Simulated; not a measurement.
# Bands of Nb along high-symmetry lines

A slab with the composition Nb, 11.2 Å thick, with a = 3.328 Å in the plane. The bands below were taken from a PBE calculation with spin–orbit coupling by the program (a plane-wave cutoff of 420 eV and 12 × 12 × 1 k-points). Zero is the Fermi level.

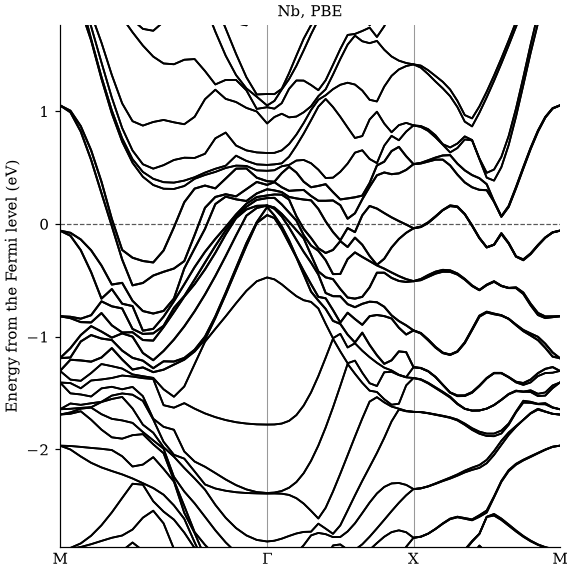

Nine bands cross the Fermi level on these lines, each for both spins, so there is no gap. The lowest of them runs from −1.52 eV between X and M (about 30 % of the way from X) to 0.08 eV at Γ. Another, higher up, runs from −1.28 eV between M and Γ (about 45 % of the way from M) to 0.15 eV at Γ.

Cost of the run (SCF and bands, PBE, spin-orbit, Nb, 8 atoms, k-mesh 12×12×1, cutoff 420 eV): 11 min of wall time on 2 threads of Arm Neoverse V2, shared host.
